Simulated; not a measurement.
# GdRh₂: magnetic order against temperature

GdRh₂ in the cubic space group Fd3̄m, a = 7.531 Å. Classical Heisenberg spins (432 of them), simulated by Monte Carlo with exchange couplings computed with PBEsol with a Hubbard term (U − J = 6.0 eV on Gd, a chosen value on which the result depends).

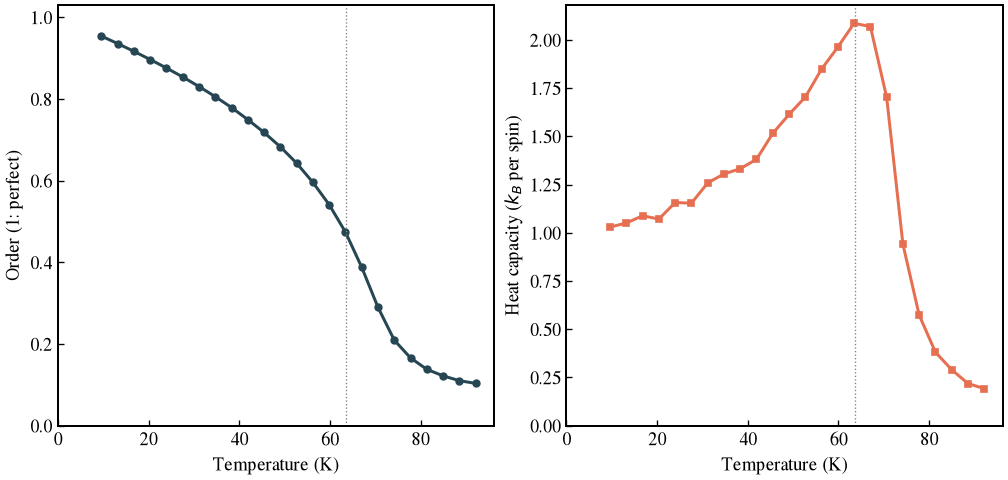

The heat capacity peaks near 64 K, where the ferromagnetic order breaks down. Mean-field theory with the same couplings puts the transition at 80 K, about 30 % higher, because it leaves out the fluctuations of neighbouring spins. Couplings and temperature belong to the order that was computed; the real material may order differently. Above the peak a little order remains because the simulated piece of crystal is finite, and the scatter of the points is statistical. Towards low temperature the heat capacity tends to one k_B per spin, not to zero: the spins are classical vectors.

The run says nothing on whether this crystal structure is the stable one.

Cost of the run (SCF, exchange couplings and bands, from a saved state, PBEsol+U, spin-polarised, GdRh2, 6 atoms, k-mesh 8×8×8, cutoff 420 eV): 13 min of wall time on 4 threads of Arm Neoverse V1, shared host. The earlier runs whose files it reads are not counted.
